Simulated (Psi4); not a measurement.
**wB97X/6-311+G(d,p) run of C2H4F2 (1,1-difluoroethane)**

Aim: the energy change on altering one bond length of C2H4F2 (1,1-difluoroethane) at wB97X/6-311+G**, from 2 runs. 

The results are computed with Psi4 1.11.

1 further run of the same task is left out (set aside as unsound or not needed).

**Experimental background.**

From NIST CCCBDB, for the gas: dipole moment 2.27 D.

The runs below are set against these values where they give the same quantity.

## (1) The structure to begin with

The species is C2H4F2 (8 atoms), meant as a singlet with charge 0. As SMILES, `CC(F)F`. The coordinates come from a PBE0-D4/def2-TZVP relaxation.

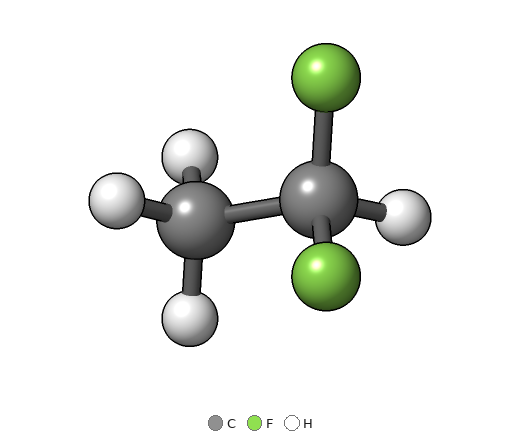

The structure, seen from a chosen angle (carbon grey, fluorine green, hydrogen white).

## (2) Energy and forces at wB97X/6-311+G(d,p)

run.py reads:

```python
import psi4

psi4.set_memory('1600 MB')
psi4.set_num_threads(1)
psi4.core.set_output_file('output.dat', False)

molecule = psi4.geometry("""
0 1
C      0.00623610     1.46945103     0.04403062
C     -0.09826576    -1.35720130    -0.01549575
F      1.74894153    -2.34968546     1.47228562
F      0.31785193    -2.21494799    -2.40354266
H      1.85457722     2.10118648    -0.61491688
H     -0.29706495     2.14068175     1.96871668
H     -1.45697884     2.24990792    -1.17918910
H     -1.90125345    -2.14748477     0.62266476
units au
symmetry c1
""")

options = {'basis': '6-311+G**', 'puream': True, 'e_convergence': 1e-09, 'd_convergence': 1e-08, 'scf_type': 'pk', 'dft_radial_points': 99, 'dft_spherical_points': 590}
psi4.set_options(options)

e_tot, wfn = psi4.gradient('wb97x', return_wfn=True)
psi4.oeprop(wfn, 'MAYER_INDICES', 'MULLIKEN_CHARGES', 'QUADRUPOLE', title='WB97X')
print('gradient / Eh bohr^-1')
print(e_tot.np.round(6))
print(f'energy = {wfn.energy():.10f} Eh')
for k, v in sorted(psi4.core.scalar_variables().items()):
    print(f'{k:45s} {v:18.10f}')
```

Launch:

```console
$ python run.py
```

output.dat:

```text
[...]
  Running in c1 symmetry.
[...]
  Nuclear repulsion =  132.710582025811732
[...]
  Multiplicity = 1
[...]
  Nalpha       = 17
  Nbeta        = 17
[...]
    Number of basis functions: 112
[...]
   @RKS iter   1:  -278.19900455466541   -4.18208e-01   5.08760e-03 DIIS/ADIIS
[...]
   @RKS iter  12:  -278.33454632558585   -8.52651e-13   1.80065e-09 DIIS
[...]
    Orbital Energies [Eh]
    ---------------------
    Doubly Occupied:
       1A    -24.747068     2A    -24.747033     3A    -10.423734
       4A    -10.270440     5A     -1.385823     6A     -1.324117
       7A     -0.914254     8A     -0.780537     9A     -0.678944
      10A     -0.666492    11A     -0.626721    12A     -0.553812
      13A     -0.537607    14A     -0.526618    15A     -0.509528
      16A     -0.503528    17A     -0.452115
[...]
  @RKS Final Energy:  -278.33454632558585
   => Energetics <=
    Nuclear Repulsion Energy =            132.7105820258117319
    One-Electron Energy =                -646.9925096868711307
    Two-Electron Energy =                 259.6046236806947718
    DFT Exchange-Correlation Energy =     -23.6572423452212348
    Empirical Dispersion Energy =           0.0000000000000000
    VV10 Nonlocal Energy =                  0.0000000000000000
    Total Energy =                       -278.3345463255858476
[...]
  -Total Gradient:
     Atom            X                  Y                   Z
    ------   -----------------  -----------------  -----------------
       1       -0.000550990976    -0.002188384425     0.000066427773
       2        0.007895647112    -0.003029848002    -0.002964067572
       3       -0.005364583219     0.002906506937    -0.004049529905
       4       -0.001384082035     0.002522816000     0.006686227271
       5       -0.000546371366    -0.000233197040     0.000204402344
       6        0.000048905978    -0.000120699195    -0.000637194577
       7        0.000476876701    -0.000173874234     0.000472419128
       8       -0.000591959267     0.000328765997     0.000227876805
[...]
 Multipole Moments:
 ------------------------------------------------------------------------------------
     Multipole            Electronic (a.u.)      Nuclear  (a.u.)        Total (a.u.)
 ------------------------------------------------------------------------------------
 L = 1.  Multiply by 2.5417464519 to convert [e a0] to [Debye]
 Dipole X            :          1.8469448           -2.4677971           -0.6208523
 Dipole Y            :         -4.9524594            5.6432636            0.6908042
 Dipole Z            :         -0.8540341            1.1074789            0.2534448
 Magnitude           :                                                    0.9627576
 L = 2.  Multiply by 1.3450342976 to convert [e a0^2] to [Debye ang]
 Quadrupole XX       :        -46.8170848           30.1761169          -16.6409679
 Quadrupole XY       :         22.0771355          -21.5755119            0.5016236
[...]
  Mulliken Charges: (a.u.)
   Center  Symbol    Alpha    Beta     Spin     Total
       1     C     3.20058  3.20058  0.00000 -0.40116
       2     C     2.97315  2.97315  0.00000  0.05370
       3     F     4.57602  4.57602  0.00000 -0.15205
       4     F     4.57607  4.57607  0.00000 -0.15214
       5     H     0.41500  0.41500  0.00000  0.17000
       6     H     0.41885  0.41885  0.00000  0.16230
       7     H     0.41883  0.41883  0.00000  0.16233
       8     H     0.42149  0.42149  0.00000  0.15702
   Total alpha = 17.00000, Total beta = 17.00000, Total charge =  0.00000
[...]
```

Standard output:

```text
gradient / Eh bohr^-1
[[-5.510e-04 -2.188e-03  6.600e-05]
 [ 7.896e-03 -3.030e-03 -2.964e-03]
 [-5.365e-03  2.907e-03 -4.050e-03]
 [-1.384e-03  2.523e-03  6.686e-03]
 [-5.460e-04 -2.330e-04  2.040e-04]
 [ 4.900e-05 -1.210e-04 -6.370e-04]
 [ 4.770e-04 -1.740e-04  4.720e-04]
 [-5.920e-04  3.290e-04  2.280e-04]]
energy = -278.3345463256 Eh
CURRENT ENERGY                                   -278.3345463256
CURRENT REFERENCE ENERGY                         -278.3345463256
DD SOLVATION ENERGY                                 0.0000000000
DFT FUNCTIONAL TOTAL ENERGY                      -278.3345463256
DFT TOTAL ENERGY                                 -278.3345463256
DFT VV10 ENERGY                                     0.0000000000
DFT XC ENERGY                                     -23.6572423452
GRID ELECTRONS ALPHA                               16.9999998453
GRID ELECTRONS BETA                                16.9999998453
GRID ELECTRONS TOTAL                               33.9999996906
NUCLEAR REPULSION ENERGY                          132.7105820258
ONE-ELECTRON ENERGY                              -646.9925096869
PCM POLARIZATION ENERGY                             0.0000000000
PE ENERGY                                           0.0000000000
SCF ITERATION ENERGY                             -278.3345463256
SCF ITERATIONS                                     12.0000000000
SCF TOTAL ENERGY                                 -278.3345463256
TWO-ELECTRON ENERGY                               259.6046236807
XC GRID RADIAL POINTS                              99.0000000000
XC GRID SPHERICAL POINTS                          590.0000000000
XC GRID TOTAL POINTS                           446780.0000000000
```

It took 77 s on 1 thread of Intel Xeon Platinum 8259CL at 2.50GHz (Skylake/Cascade Lake), shared host; peak memory 0.8 GiB.

## (3) The distorted shape at the same level

input.dat reads:

```
memory 1.6 GB

molecule geom {
  C      0.90765247     1.86455875    -0.27502318
  C      0.80315061    -0.96209359    -0.33454955
  F      2.65035790    -1.95457775     1.15323182
  F      1.21926830    -1.81984027    -2.72259646
  H      2.75599359     2.49629420    -0.93397068
  H      0.60435142     2.53578947     1.64966288
  H     -0.55556247     2.64501564    -1.49824290
  H     -1.90125345    -2.14748477     0.62266476
  units bohr
  symmetry c1
  no_reorient
  no_com
}

set {
  puream true
  e_convergence 1e-09
  d_convergence 1e-08
  scf_type pk
  dft_radial_points 99
  dft_spherical_points 590
}

result = gradient("wb97x/6-311+G**")
```

Launch:

```console
$ psi4 -i input.dat -o output.dat -n 1
```

output.dat:

```text
[...]
  Running in c1 symmetry.
[...]
  Nuclear repulsion =  130.551355060194879
[...]
  Multiplicity = 1
[...]
  Nalpha       = 17
  Nbeta        = 17
[...]
    Number of basis functions: 112
[...]
   @RKS iter   1:  -278.10733544348716   -5.34781e-01   5.31026e-03 DIIS/ADIIS
[...]
   @RKS iter  12:  -278.25824005748717   -2.84217e-12   4.80700e-09 DIIS
[...]
    Orbital Energies [Eh]
    ---------------------
    Doubly Occupied:
       1A    -24.762414     2A    -24.762377     3A    -10.467582
       4A    -10.279324     5A     -1.397345     6A     -1.336315
       7A     -0.915977     8A     -0.771287     9A     -0.677663
      10A     -0.648225    11A     -0.636024    12A     -0.562191
      13A     -0.543486    14A     -0.535669    15A     -0.512542
      16A     -0.507251    17A     -0.411636
[...]
  @RKS Final Energy:  -278.25824005748717
   => Energetics <=
    Nuclear Repulsion Energy =            130.5513550601948793
    One-Electron Energy =                -642.4374035608568647
    Two-Electron Energy =                 257.1682465186781315
    DFT Exchange-Correlation Energy =     -23.5404380755032605
    Empirical Dispersion Energy =           0.0000000000000000
    VV10 Nonlocal Energy =                  0.0000000000000000
    Total Energy =                       -278.2582400574871144
[...]
 Multipole Moments:
 ------------------------------------------------------------------------------------
     Multipole            Electronic (a.u.)      Nuclear  (a.u.)        Total (a.u.)
 ------------------------------------------------------------------------------------
 L = 1.  Multiply by 2.5417464519 to convert [e a0] to [Debye]
 Dipole X            :        -46.3630896           45.9949834           -0.3681062
 Dipole Y            :         23.8160561          -23.0253567            0.7906994
 Dipole Z            :         18.1052100          -17.9416041            0.1636059
 Magnitude           :                                                    0.8873977
[...]
  -Total Gradient:
     Atom            X                  Y                   Z
    ------   -----------------  -----------------  -----------------
       1        0.008910275602     0.000027993268    -0.003348626998
       2        0.056888812562     0.032240125644    -0.019826963853
       3        0.010524439651     0.000499207075     0.003495273716
       4        0.005741803364     0.000940630558    -0.009493320128
       5       -0.001607609939     0.001498349372     0.000655108784
       6        0.000047949756     0.000305702909    -0.000126000958
       7        0.000155606233     0.000283844938     0.000111479847
       8       -0.080677514280    -0.035784838636     0.028539446639
[...]
```

Wall time 65 s (1 thread of Intel Xeon Platinum 8259CL at 2.50GHz (Skylake/Cascade Lake), shared host); peak memory 0.79 GiB.

## (4) What came out

Level: wB97X/6-311+G**.

```
                                                         quantity          value
                                        first shape: total energy  -278.33455 Eh
                                       first shape: dipole moment         2.45 D
                                         first shape: HOMO energy      -12.30 eV
                                         first shape: LUMO energy        2.06 eV
                                       first shape: HOMO–LUMO gap       14.36 eV
                            first shape: largest force on an atom     0.461 eV/Å
                                    distorted shape: total energy  -278.25824 Eh
                                   distorted shape: dipole moment         2.26 D
                                     distorted shape: HOMO energy      -11.20 eV
                                     distorted shape: LUMO energy        1.26 eV
                                   distorted shape: HOMO–LUMO gap       12.46 eV
                        distorted shape: largest force on an atom     4.770 eV/Å
energy change with the C2–H8 bond stretched from 1.095 to 1.643 Å       2.076 eV
```

What this shows: With the C2–H8 bond stretched from 1.095 to 1.643 Å the energy rises by 2.08 eV (48 kcal/mol). The first shape isn't relaxed at this level, so the change isn't measured from a minimum. The largest force (first shape) is 0.46 eV/Å: the shape isn't a stationary point for this species at this level. The measured dipole moment is 2.27 D (NIST CCCBDB); the computed value is 0.18 D (8 %) too high.
